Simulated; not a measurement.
# Atomic motion in the optical modes of NbH₂

NbH₂ in the cubic space group Fm3̄m. The arrows show how the atoms move in one of the vibrations at the zone centre; half a period later all arrows turn round. Modes computed with LDA by density-functional perturbation theory on 3 × 3 × 3 wavevectors, at the computed lattice constants.

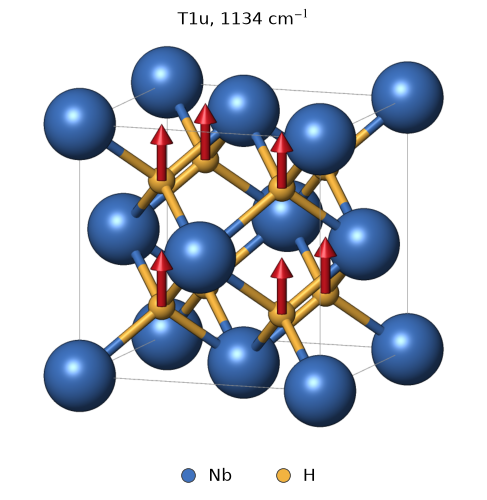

The T1u mode at 1134 cm⁻¹ is threefold, so the motion can also point elsewhere; in it H has 98 % of the kinetic energy.

Measured cost: 2.9 min on 2 threads of Intel Xeon Platinum 8488C (Sapphire Rapids), shared host (DFPT phonons, LDA, NbH2, 3 atoms, k-mesh 18×18×18, cutoff 420 eV, q-mesh 3×3×3).
